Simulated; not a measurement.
# Charge state −1 of V_Li in LiMgVO4 (Cmcm), part 2 of 2

Wanted: the geometry of V_Li at charge −1 in LiMgVO4 (Cmcm), and the states that it brings. We take a cell of 56 host atoms with 1 Li taken out.

Plane-wave PAW DFT, PBEsol; relaxation and single points of a defect supercell at fixed charge in a uniform background.

So far: The starting structure; Geometry, PBEsol.

### 3. Single point on the relaxed structure

Level of this step: plane-wave PAW DFT, PBEsol; single point of a charged defect supercell on the structure relaxed with PBEsol.

The relaxed structure is kept and the sampling changed to a 2×2×2 shifted mesh. This run also reports how far each state near the gap is spread.

The sampling is now a 2×2×2 shifted mesh.

File qm1.point/input.yaml:

```yaml
crystal:
  checkpoint: "../qm1.relax.run"
  host: checkpoint
total_charge: -1
basis:
  ecutwfc: 420
  xc_grid: 2
hamiltonian:
  xc: pbesol
kpoints:
  mp_grid: { grid: [2, 2, 2], shift: [0.5, 0.5, 0.5] }
scf:
  occupations: { method: fermi_dirac, width: 0.01 }
  max_iter: 80
output:
  forces: true
  eigenvalues: true
  charged_corrections:
    epsilon: [3.63, 3.69, 3.6]
    static_epsilon: [12.15, 8.58, 7.38]
    defect_position: [0.543823, 0.706177, 0.293823]
  eigenstates: { localisation: true }
  populations: true
  band_densities: [{ bands: [v1, v1] }, { bands: [c1, c1] }]
  write_density: true
  write_potential: true
  volumetric_format: npy
checkpoint:
  read: "../qm1.relax.run"
  write: "../qm1.point.run"
  compress: false
  write_wavefunctions: false
  write_every: 100000
```

The run is started by

```console
$ dft run input.yaml --threads 4 --pin off --max-ram 7536MiB --backend cpu --events-out ev --progress --plain --runs-dir out
```

Numbers of over 12 decimals in the logs are rounded to 6 here.

The program printed:

```text
[...]
crystal.checkpoint: the structure is that of <dir>, a `relax` run, at its step 6: its result, under pbesol at a charge of -1 e; 55 atoms read, 0 with a starting moment; crystal.structure_sha256 for this input is
[...]
Crystal: 55 atoms, lattice volume = 599.453 Å³
Basis set: ecut = 420 eV, 11639 PW (Γ), exchange–correlation on 144×120×144 points (8 copies of the dense FFT grid, shifted against one another)
Bands: 254, of which v1, the nominal top of the filled ones, is band 199 counted from 1 (198 counted from 0)
Symmetry: 1 space group operations
[...]
k-points: 4 of 8 (time reversal used)
[...]
SCF iter   7: F=-57798.224367 eV  HF=-57798.224367 eV  |F-HF|=7.76e-9  |Δ(HF+E_count)|=   5.00e-8  Δρ=2.52e-6  dr2=4.36e-8  ethr=2.51e-11  ⟨swp⟩=6.5  Hψ=5722  notcnv=0
SCF 1 converged in 7 iterations: F = -57798.224367 eV  dr2 = 4.36e-8
[...]
SCF converged after 7 iterations
Free energy (F): -57798.224367 eV
[...]
Internal energy: -57798.224367 eV  (E = F + TS)
E sigma→0 (E₀):  -57798.224367 eV
Fermi energy:    6.853763 eV
[...]
--- Forces (eV/Å), atoms counted from 1 ---
  atom   1  Li     0.00305240    -0.00357363    -0.00074108
  atom   2  Li     0.00243295    -0.00299596     0.00008136
  [... 14 atoms left out ...]
  atom  17  V      0.00447947    -0.01192334    -0.01202251
  atom  18  V      0.01449064    -0.00758987     0.00119861
  [... 3 atoms left out ...]
  atom  22  V     -0.01372307     0.02126519     0.00268556
  [... 1 atom left out ...]
  atom  24  O     -0.00353033     0.01452109    -0.00139155
  [... 3 atoms left out ...]
  atom  28  O     -0.00577673    -0.00338307     0.00280357
  [... 1 atom left out ...]
  atom  30  O      0.00426830    -0.01148004     0.00183258
  [... 5 atoms left out ...]
  atom  36  O      0.00292150    -0.00576826     0.01494115
  [... 13 atoms left out ...]
  atom  50  O      0.01096297    -0.00601810    -0.00572321
  atom  51  O      0.00110102    -0.01556047    -0.00388275
  [... 2 atoms left out ...]
  atom  54  O     -0.00514074     0.00844892     0.00359215
  [... 1 atom left out ...]
  max |Σ_I F_I| component: 3.93e-5 eV/Å
[...]
F Makov-Payne    = n/a  (the rows are of the electrons' constant alone; dft place-levels tells what screens the charge)
[...]
--- Band table (eV) ---
[...]
[... further k-points left out ...]
--- Löwdin populations: 55 sites ---
  site symbol       q [e]
     0     Li      2.2937
     1     Li      2.2947
  [... 14 atoms left out ...]
    16      V     11.7189
    17      V     11.7190
  [... 3 atoms left out ...]
    21      V     11.6943
  [... 1 atom left out ...]
    23      O      6.6749
  [... 3 atoms left out ...]
    27      O      6.9097
  [... 1 atom left out ...]
    29      O      6.8860
  [... 5 atoms left out ...]
    35      O      6.7676
  [... 13 atoms left out ...]
    49      O      6.9102
    50      O      6.8862
  [... 2 atoms left out ...]
    53      O      6.6746
  [... 1 atom left out ...]
  spilling = 0.005507 (of n_electrons = 398.000000)
--- Band densities, each state counted as filled ---
  window                                       electrons  max residual (eV)  cut levels
  bands: [v1, v1]                               2.000000             1.1e-9           0
  bands: [c1, c1]                               2.000000             1.6e-5           0
```

Elapsed: 44 s, on 4 threads of Arm Neoverse V1, shared host; peak memory 2.9 GiB.

Under PBEsol at a 2×2×2 shifted mesh the largest force component on this structure is 0.02 eV/Å.

States next to the filling edge at the first k-point, on the run's own zero (eigenstates.tsv). The participation number counts the atoms that a state is spread over, of 55; bands count from 0.

| spin | band | energy (eV) | occupation | participation | largest share on | share |
| --- | --- | --- | --- | --- | --- | --- |
| both | 193 | 4.679 | 2.00 | 26.3 | O37 | 0.07 |
| both | 194 | 4.703 | 2.00 | 25.7 | O24 | 0.08 |
| both | 195 | 4.803 | 2.00 | 23.6 | O55 | 0.08 |
| both | 196 | 4.990 | 2.00 | 26.7 | O38 | 0.08 |
| both | 197 | 5.032 | 2.00 | 21.4 | O51 | 0.10 |
| both | 198 | 5.093 | 2.00 | 9.9 | O30 | 0.20 |
| both | 199 | 8.608 | 0.00 | 11.3 | V23 | 0.14 |
| both | 200 | 8.744 | 0.00 | 10.8 | V19 | 0.15 |
| both | 201 | 8.751 | 0.00 | 9.6 | V21 | 0.24 |
| both | 202 | 8.780 | 0.00 | 6.6 | V21 | 0.34 |
| both | 203 | 8.799 | 0.00 | 8.8 | V23 | 0.24 |

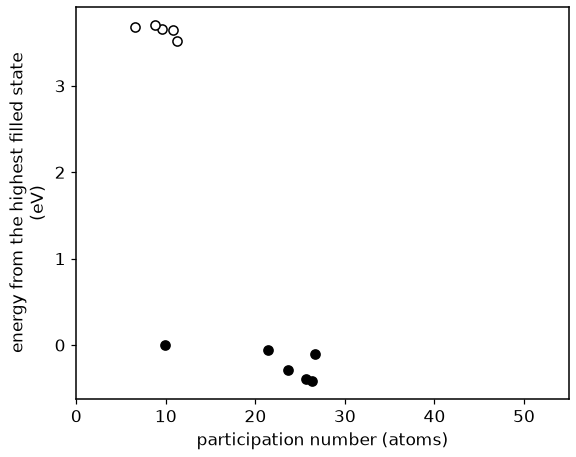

States next to the filling edge at the first k-point: energy against spread. Filled marks are occupied, open marks empty.

Under PBEsol at the first k-point of a 2×2×2 shifted mesh, the highest filled state is spread over 10 of 55 atoms, and the lowest empty one, 3.52 eV above it, is spread over 11 of 55 atoms.

Valence electrons by atom (Löwdin), nearest atoms first, with the excess over far atoms of the same element, which can also hold differences between inequivalent host sites (the log counts sites from 0):

```csv
atom,distance from the centre (Å),electrons,excess
O24,2.03,6.675,-0.167
O54,2.03,6.675,-0.167
O51,2.21,6.886,0.045
O30,2.21,6.886,0.044
V22,2.61,11.694,-0.018
O28,3.11,6.910,0.068
O50,3.11,6.910,0.068
V17,3.14,11.719,0.007
```

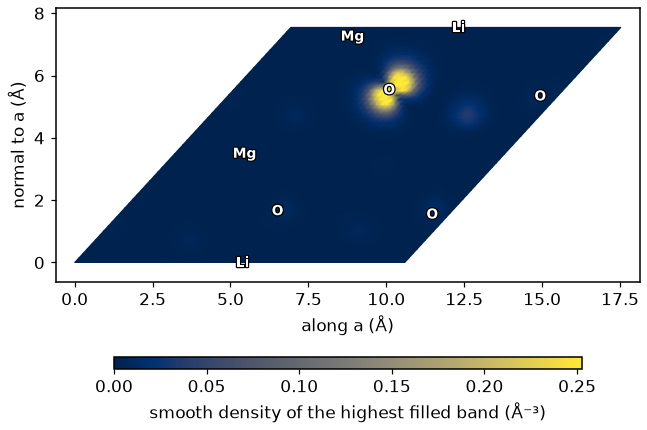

Smooth density of the highest filled band in the ac plane at fractional y = 0.706, through the centre, with atoms of Li and Mg and O within 0.45 Å of it.

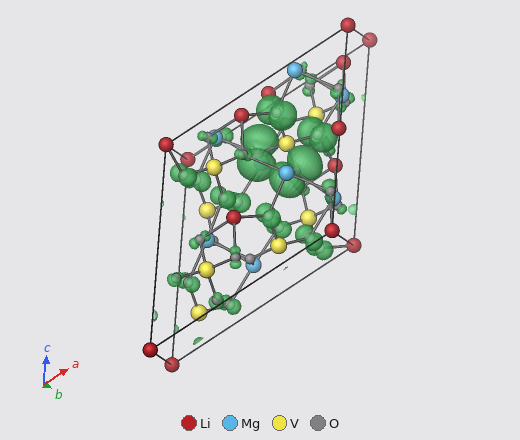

Surface of smooth density of the highest filled band = 0.015 Å⁻³, which holds about 70 % of the integral of its size. Bonds to atoms that aren't drawn are left out.

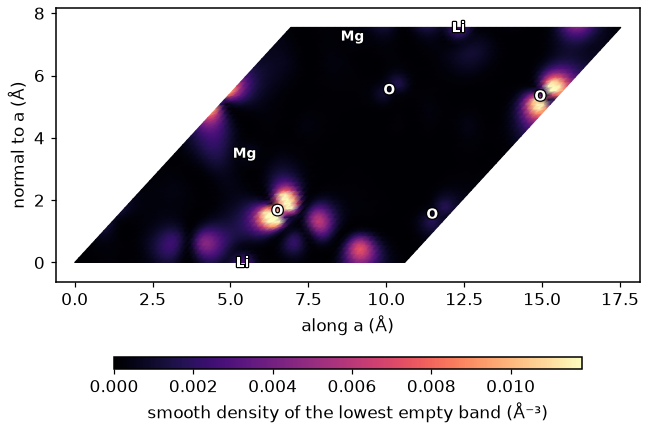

Smooth density of the lowest empty band in the ac plane at fractional y = 0.706, through the centre, with atoms of Li and Mg and O within 0.45 Å of it.

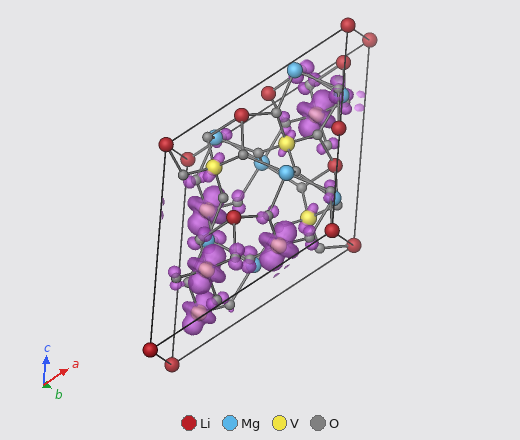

Surface of smooth density of the lowest empty band = 0.018 Å⁻³, which holds about 70 % of the integral of its size. Bonds to atoms that aren't drawn are left out.

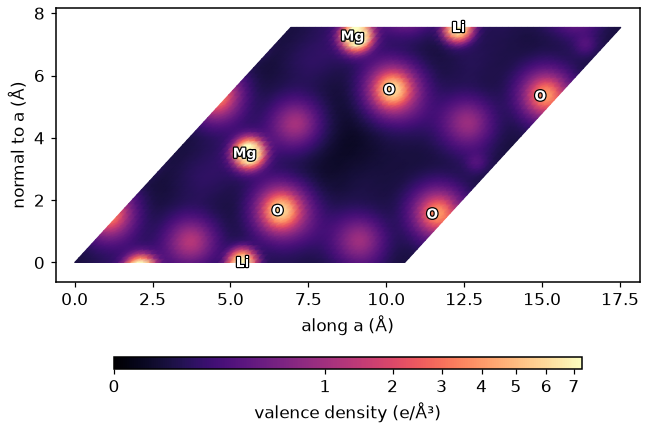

Valence density in the ac plane at fractional y = 0.706, through the centre, with atoms of Li and Mg and O within 0.45 Å of it. It is the smooth field of the valence electrons, not physical close to the nuclei. The colour scale is stretched toward low values.

From the caveats of place-levels on the PBEsol run of this state at a 2×2×2 shifted mesh, each cut to its opening words:

- charge −1: it parts from the run at its places by a charge that spreads by about 2.4 Å along one vector (1.3 Å or more is wide), by its potential at epsilon [3.63, 3.69, [...]
- charge −1: its displacements don't fall off away from the defect: farther atoms stand 0.054 Å off the host's places

### 4. Results

| Quantity | Value |
| --- | --- |
| charge | −1 |
| total moment | none, the run has no spin polarisation |
| energy gained in the first finished relaxation of this state as set up | 1.75 eV, from the randomly displaced start |
| largest displacement from the ideal sites | 0.13 Å |
| atoms nearest to the centre | O 2.03, O 2.03, O 2.21, O 2.21, V 2.61, O 3.11, O 3.11, V 3.14, V 3.14 Å |
| highest filled state at the first k-point | spread over 10 of 55 atoms |
| lowest empty state at the first k-point | 3.52 eV above it, spread over 11 of 55 atoms |

What this shows: At charge −1 the cell relaxes by 1.75 eV from its start (a figure that depends in part on that start) in its first finished relaxation; after the last one (PBEsol) atoms stand up to 0.13 Å from the ideal sites; at the first k-point the highest filled state is spread over 10 of 55 atoms and the lowest empty one lies 3.52 eV above it. place-levels (PBEsol) holds charge −1 at 0 μB, and puts (0/−1) at 0.05 eV above the valence top, with a gap of 3.41 eV. The energy fell by 1.750 eV from the randomly displaced start; against the sites as typed, O51 ends farthest off, by 0.13 Å, once the mean shift is taken out. Against a neutral run at the same places, place-levels reads the difference in charge as wide (2.42 Å where it is widest against the cell, wide from 1.30 Å); the carrier so read can be that of either run. Keep in mind: the images are only 8.4 Å apart; PBEsol makes the gap too small and tends to spread out bound carriers.

[Logs are printed without paths, hosts, clocks, repeated set-up lines and the standing remarks that a program may print on its own settings, such as how far it seeks lower states.]

[Hosts, paths, dates, database ids (printed as entryN), source tags and the programs' standing remarks are cut or masked in the printed files.]

[A defect's name tells the site on which it was built; relaxed atoms can leave that site.]

[For some hosts the program warned that the k-mesh of the response run may be too coarse for force constants and the static dielectric constant; such warnings are not shown here.]
